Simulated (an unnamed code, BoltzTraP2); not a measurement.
**Band extrema and thermoelectric coefficients of MnO2**

Wanted: the gap, valleys, effective masses and constant-relaxation-time transport of MnO2.

Method: DFT LDA+U, scalar-relativistic, plane waves, PAW, in the unnamed code.

## Step 1: The starting structure

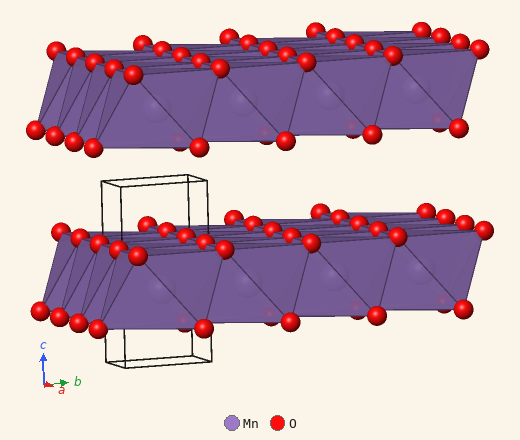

The starting structure, seen slightly off an axis (manganese light purple, oxygen red). 3×3×2 cells are drawn. Some periodic images of atoms are drawn too.

Coordinates:

```cif
data_structure
_symmetry_space_group_name_H-M 'P-3m1'
_symmetry_Int_Tables_number 164
_cell_length_a 2.8566
_cell_length_b 2.8566
_cell_length_c 4.6014
_cell_angle_alpha 90.000
_cell_angle_beta 90.000
_cell_angle_gamma 120.000
_cell_volume 32.52
loop_
_atom_site_label
_atom_site_type_symbol
_atom_site_symmetry_multiplicity
_atom_site_Wyckoff_symbol
_atom_site_fract_x
_atom_site_fract_y
_atom_site_fract_z
_atom_site_occupancy
Mn1 Mn 1 b 0.00000 0.00000 0.50000 1
O1 O 2 d 0.66667 0.33333 0.29371 1
```

## Step 2: A first look on a coarse mesh

A cheap first run: it tells metal from semiconductor and sets the mesh and the occupations of what follows.

File input.yaml:

```yaml
crystal:
  lattice:
    - [2.856578, 0.0, 0.0]
    - [-1.428289, 2.473869, 0.0]
    - [0.0, 0.0, 4.601374]
  atoms:
    - { symbol: Mn, position: [0.0, 0.0, 0.5], spin: 4.0 }
    - { symbol: O, position: [0.666667, 0.333333, 0.293707] }
    - { symbol: O, position: [0.333333, 0.666667, 0.706293] }
kpoints:
  mp_grid: { grid: [9, 9, 4] }
hamiltonian:
  xc: lda
  hubbard: { sites: [{ species: Mn, l: d, u_eff: 3.9 }] }
scf:
  occupations: { method: gaussian, width: 0.1 }
  lower_state_search: "off"
output:
  forces: true
  stress: true
  eigenvalues: true
  populations: true
magnetization:
  spin_polarized: true
```

On the command line:

```
$ dft run input.yaml --threads 2 --pin off --max-ram 5120MiB --backend cpu --events-out ev --progress --plain --runs-dir out
```

Numbers of over 12 decimals in the logs are rounded to 6 here.

The log of the run:

```text
Warning: the atoms were moved onto the symmetric positions of the space group found under crystal.symmetry.tolerance 1.0e-5 (fractional; no operation is sought that the atoms, as they stand in a round, miss by more than twice it, and no atom is moved by as much as it), and the run uses the moved positions. Before a round's move an operation carried an atom to 2.86e-6 Å from where it should land, the largest such dist [...]
Mn: projections on atomic orbitals take those of the free atom [Ne] 3s2 3p6 3d5 4s2, of charge +0.00 (hamiltonian.pseudopotentials.projection_atoms); the dataset's partial waves leave at most 9.0e-7 of an orbital's norm unspanned inside its sphere
O: projections on atomic orbitals take those of the free atom [He] 2s2 2p4, of charge +0.00 (hamiltonian.pseudopotentials.projection_atoms); the dataset's partial waves leave at most 1.9e-8 of an orbital's norm unspanned inside its sphere
Engine: dft, aarch64-unknown-linux-gnu
Pseudopotentials: kind: paw
Pseudopotential: Mn, paw, valence charge 15, recommended cutoff 420 eV (normal), Mn.paw
Pseudopotential: O, paw, valence charge 6, recommended cutoff 420 eV (normal), O.paw
Functional definition: SPW92
  exchange = slater_x
  correlation = pw_c
Crystal: 3 atoms, lattice volume = 32.517 Å³
Basis set: ecut = 420 eV, 615 PW (Γ)
Bands: 20, of which v1, the nominal top of the filled ones, is band 14 counted from 1 (13 counted from 0)
Symmetry: 12 space group operations
Space group: P-3m1 (ITA 164), of the structure as read, at distance tolerance 3.2e-5 Å
Magnetic group: BNS 164.85 (UNI 1315), of the structure as read, at distance tolerance 3.2e-5 Å
k-points: 43 of 324
Non-local potential: Mn, projectors of the file, l = 0: 3, l = 1: 2, l = 2: 3, l = 3: 1
Non-local potential: O, projectors of the file, l = 0: 2, l = 1: 2, l = 2: 1
PAW form: soft (Blöchl's): semilocal exchange-correlation on the pseudo side does not see the compensation charge
PAW frozen core: Mn, regenerated for the run's functional, and the local potential with it (the file was generated under x = pbe(κ = 0.804, μ = 0.219515), c = pbe(β = 0.066725))
PAW frozen core: O, regenerated for the run's functional, and the local potential with it (the file was generated under x = pbe(κ = 0.804, μ = 0.219515), c = pbe(β = 0.066725))
PAW one-centre angular grid: Mn, 590 points (default); XC on 64 Gauss nodes
PAW one-centre angular grid: O, 110 points (default); XC on 64 Gauss nodes
Initial density: superposition of atomic densities (chi_scale 0.1, normalization cell, long waves kept (reshape's long-wave potential 0.12 eV rms))
Starting moments: Σ|m| = 4 μB on 1 of 3 sites
Initial wavefunctions: pseudopotential atomic-orbital guess
Functional: x = slater, c = lda
SCF iter   1: F=—  HF=-4950.364538 eV  |F-HF|=—  |Δ(HF+E_count)|=         —  Δρ=1.12e-1 (↑1.12e-1 ↓1.07e-1)  dr2=1.65e1  dr2_m=2.08e-1  M=3.001 μB ∫|m|=3.618 μB  β_m=0.30  ethr=3.10e-3  ⟨swp⟩=5.8  Hψ=7305  notcnv=0
preconditioner: auto → none  [insulator: Δε(μ)=0.161 eV  Ē_g=14.056 eV  σ=0.100 eV  W_gap=0.74  n_scr=8 (ndim 8)  ℏωp=28.4 eV  f_vac=0.091  D(μ)=0.25/eV (n_scr^D=0)  ε∞_Penn≈5.1]
SCF iter   2: F=—  HF=-4950.626416 eV  |F-HF|=—  |Δ(HF+E_count)|=   2.62e-1  Δρ=1.38e-1 (↑1.38e-1 ↓8.64e-2)  dr2=1.26e1  dr2_m=6.06e-1  M=3.000 μB ∫|m|=3.528 μB  β_m=0.30  ethr=3.10e-3  ⟨swp⟩=3.9  Hψ=4557  notcnv=0  defer=133
SCF iter   3: F=—  HF=-4948.673866 eV  |F-HF|=—  |Δ(HF+E_count)|=    1.95e0  Δρ=4.40e-2 (↑4.40e-2 ↓2.71e-2)  dr2=5.73e-1  dr2_m=1.89e-1  M=3.000 μB ∫|m|=3.724 μB  β_m=0.30  ethr=3.10e-3  ⟨swp⟩=3.2  Hψ=4110  notcnv=0  defer=158
Mixer restart at iter 3: flushing history
spin-set hold released at iteration 3 (the charge has settled, or the pull on large starting moments outlasts its swing): the magnetisation degrees of freedom join the quasi-Newton model from the next iteration; the mixer history was flushed
SCF iter   4: F=—  HF=-4948.754228 eV  |F-HF|=—  |Δ(HF+E_count)|=   8.04e-2  Δρ=2.25e-2 (↑2.23e-2 ↓2.25e-2)  dr2=2.98e-1  dr2_m=6.47e-2  M=3.000 μB ∫|m|=3.715 μB  β_m=0.30  ethr=2.12e-3  ⟨swp⟩=3.0  Hψ=3143  notcnv=0  defer=158
SCF iter   5: F=—  HF=-4948.777604 eV  |F-HF|=—  |Δ(HF+E_count)|=   2.34e-2  Δρ=2.56e-2 (↑2.56e-2 ↓1.26e-2)  dr2=1.54e-1  dr2_m=6.51e-2  M=3.000 μB ∫|m|=3.655 μB  β_m=0.15  ethr=1.10e-3  ⟨swp⟩=2.5  Hψ=2698  notcnv=0  defer=162
SCF iter   6: F=—  HF=-4948.812090 eV  |F-HF|=—  |Δ(HF+E_count)|=   3.45e-2  Δρ=1.20e-2 (↑1.20e-2 ↓8.84e-3)  dr2=8.68e-3  dr2_m=2.56e-2  M=3.000 μB ∫|m|=3.618 μB  β_m=0.45  ethr=5.71e-4  ⟨swp⟩=2.1  Hψ=2396  notcnv=0  defer=162
SCF iter   7: F=—  HF=-4948.862017 eV  |F-HF|=—  |Δ(HF+E_count)|=   4.99e-2  Δρ=4.00e-3 (↑3.11e-3 ↓4.00e-3)  dr2=8.79e-4  dr2_m=3.65e-3  M=3.000 μB ∫|m|=3.468 μB  β_m=0.69  ethr=3.21e-5  ⟨swp⟩=2.0  Hψ=2811  notcnv=0  defer=162
SCF iter   8: F=—  HF=-4948.864183 eV  |F-HF|=—  |Δ(HF+E_count)|=   2.17e-3  Δρ=1.27e-3 (↑1.27e-3 ↓1.20e-3)  dr2=2.67e-4  dr2_m=4.10e-4  M=3.000 μB ∫|m|=3.423 μB  β_m=0.74  ethr=3.26e-6  ⟨swp⟩=2.2  Hψ=2856  notcnv=0  defer=161
SCF iter   9: F=—  HF=-4948.864343 eV  |F-HF|=—  |Δ(HF+E_count)|=   1.60e-4  Δρ=3.74e-4 (↑1.22e-4 ↓3.74e-4)  dr2=5.67e-5  dr2_m=8.28e-6  M=3.000 μB ∫|m|=3.405 μB  β_m=0.75  ethr=9.90e-7  ⟨swp⟩=2.0  Hψ=2342  notcnv=0  defer=161
SCF iter  10: F=—  HF=-4948.864332 eV  |F-HF|=—  |Δ(HF+E_count)|=   1.08e-5  Δρ=1.19e-4 (↑1.19e-4 ↓5.59e-5)  dr2=5.21e-6  dr2_m=7.42e-7  M=3.000 μB ∫|m|=3.403 μB  β_m=0.67  ethr=2.10e-7  ⟨swp⟩=2.5  Hψ=2549  notcnv=0  defer=161
SCF iter  11: F=—  HF=-4948.864331 eV  |F-HF|=—  |Δ(HF+E_count)|=   1.52e-6  Δρ=2.77e-5 (↑2.50e-5 ↓2.77e-5)  dr2=1.65e-7  dr2_m=1.40e-7  M=3.000 μB ∫|m|=3.403 μB  β_m=0.77  ethr=1.93e-8  ⟨swp⟩=2.1  Hψ=2549  notcnv=0  defer=161
iter 12 met the thresholds in force, and the SCF goes on: an eigenvalue changes by 1.31 meV, over its tolerance of 0.50 meV (output.eigenvalues, Limitations)
SCF iter  12: F=-4948.864331 eV  HF=-4948.864331 eV  |F-HF|=5.37e-8  |Δ(HF+E_count)|=   1.36e-7  Δρ=9.79e-6 (↑9.79e-6 ↓7.69e-6)  dr2=6.89e-8  dr2_m=6.03e-9  M=3.000 μB ∫|m|=3.403 μB  β_m=0.87  ethr=3.70e-10  ⟨swp⟩=9.9  Hψ=8210  notcnv=0
SCF iter  13: F=-4948.864331 eV  HF=-4948.864331 eV  |F-HF|=2.86e-10  |Δ(HF+E_count)|=   2.55e-9  Δρ=9.74e-7 (↑6.35e-7 ↓9.74e-7)  dr2=3.86e-10  dr2_m=9.41e-11  M=3.000 μB ∫|m|=3.403 μB  ethr=2.55e-10  ⟨swp⟩=2.0  Hψ=5378  notcnv=0
SCF 1 converged in 13 iterations: F = -4948.864331 eV  dr2 = 3.86e-10
  greatest PAW one-centre occupation: 1.001 electrons in one spin orbital (limit 2), on the Mn atom at site 0 (counted from 0), in its partial waves of l = 1
SCF converged after 13 iterations
an eigenvalue changed by more than its tolerance at an iteration that met the thresholds in force, so the SCF went on 1 time: the last check found none over its tolerance
Magnetization: 3.0000 μB (15.0000 up, 12.0000 down)
Absolute magnetization: 3.4048 μB (∫|ρ↑−ρ↓|, with the PAW one-centre terms)
Spin contamination: 0.1146 ħ² per cell (⟨S²⟩ above its minimum at these occupations)
Per-site moments (μB) at R_I (Å): [(2.739709, 0.784949), (-0.084689, 0.784949), (-0.084689, 0.784949)]
Free energy (F): -4948.864331 eV
Harris-Foulkes:  -4948.864331 eV  (|F-HF|=2.86e-10)
Internal energy: -4948.864331 eV  (E = F + TS)
E sigma→0 (E₀):  -4948.864331 eV
Fermi energy:    7.916566 eV
--- Per-component energies (eV) ---
  E_band       = -374.087886
  E_kinetic    = 646.492582
  E_local      = -3560.109540  (includes V_loc(G=0)·N_el)
  E_nonlocal   = 341.528785
  E_hartree    = 1447.329270
  E_xc         = -256.983419
  E_vxc        = -330.565257  (∫ρ·V_xc dr)
  E_hubbard    = 2.428489  (on-site DFT+U / exact-exchange correction)
  E_vhub       = -4.994581  (the Hubbard potential's part of the band-sum identity)
  E_paw        = -1530.641062  (= ΣΔE_a)
  E_vpaw       = -361.102421  (= ΣTr[D̂ρ^β])
  E_aug_tail   = 0.004880  (compensation charges beyond the density's cutoff)
  E_ewald      = -2039.492112
  E_core_change = 0.577796  (= ΣΔE_core)
  E_smearing   = -0.000000  (= −TS)
  E_closure    = 0.000000  (closes the sum)
  Σ components = -4948.864331   (vs F -4948.864331, Δ=0.00e0)
--- Forces (eV/Å), atoms counted from 1 ---
  atom   1  Mn     0.00000000    -0.00000000     0.00000000
  atom   2  O      0.00000000     0.00000000     0.30279108
  atom   3  O      0.00000000    -0.00000000    -0.30279108
  max |Σ_I F_I| component: 1.85e-17 eV/Å
--- Stress (GPa, compression-positive) ---
       -3.225878       0.000000       0.000000
        0.000000      -3.225878      -0.000000
        0.000000      -0.000000      -3.930338
  P = ⅓ Tr σ = -3.4607 GPa (-34.607 kbar)
--- Band table (eV; the first three rows and the last of 86) ---
  k-point 0 ↑: bands = [... 10 lower, 3.3917, 6.2818, 6.3286, 6.3286, 6.6294, 10.2068, 10.2068, 14.5519, ... 2 higher]
  k-point 1 ↑: bands = [... 10 lower, 3.3884, 5.7177, 6.3053, 6.3053, 6.7610, 10.2336, 10.2336, 15.2925, ... 2 higher]
  k-point 2 ↑: bands = [... 10 lower, 3.3851, 5.2307, 6.2833, 6.2833, 6.7970, 10.2606, 10.2606, 16.6222, ... 2 higher]
  k-point 42 ↓: bands = [... 10 lower, 5.0428, 5.0428, 9.9805, 10.4905, 10.4905, 11.7746, 11.7746, 20.0167, ... 2 higher]
Occupation matrices written to <dir>
--- Löwdin populations: 3 sites ---
  site symbol       q [e]    m [muB]
     0     Mn     13.6039     3.1339
     1      O      6.6360    -0.0790
     2      O      6.6360    -0.0790
  spilling = 0.004599 (of n_electrons = 27.000000)
```

Elapsed: 3.2 s, on 2 threads of Arm Neoverse V2, shared host; peak memory 0.32 GiB; 6 s of CPU time.

A gap read on the k-mesh alone can miss the band edges.

Numbers from this step:

```
free energy                         : -4948.8643 eV
magnetization                       : 3 μB
absolute magnetization              : 3.405 μB
site moments                        : 2.740, -0.08469, -0.08469 μB
pressure                            : -3.461 GPa
energy per atom                     : -1649.6214 eV
volume per atom                     : 10.84 Å³
gap by spin                         : 1.855, 2.781 eV
VBM k                               : 0, 0.1111, -0.5
CBM k                               : 0, 0.3333, 0.25
gap on the ground-state mesh        : 1.855 eV
direct gap on the ground-state mesh : 2.028 eV
```

Site moment by atom:

```csv
atom,site moment (μB)
Mn1,2.74
O2,-0.08
O3,-0.08
```

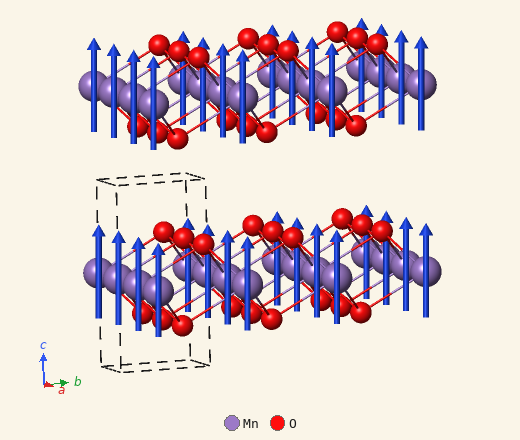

Site moment as arrows, the longest 2.74 μB. Up and down stand for the sign. Arrows give size and sign along the axis of quantisation, drawn up and down the page. 3×3×2 cells are drawn. Some periodic images of atoms are drawn too.

Force by atom:

```csv
atom,x (eV/Å),y (eV/Å),z (eV/Å),size
Mn1,0.000,0.000,0.000,0.000
O2,0.000,0.000,0.303,0.303
O3,0.000,0.000,-0.303,0.303
```

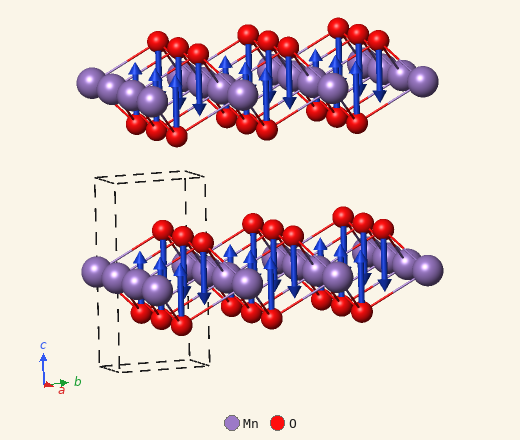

Force as arrows, the longest 0.303 eV/Å. 3×3×2 cells are drawn. Some periodic images of atoms are drawn too.

The cell starts stretched (-3.5 GPa), and the mesh shows a gap of 1.85 eV.

[end of part 1 of 4]

[Launcher and loader lines and one remark on files are left out of these logs.]

[Logs are printed without paths, hosts, clocks, repeated set-up lines and the standing remarks that a program may print on its own settings, such as how far it seeks lower states.]

[Hosts, paths, dates, database ids (printed as entryN), source tags and the programs' standing remarks are cut or masked in the printed files.]
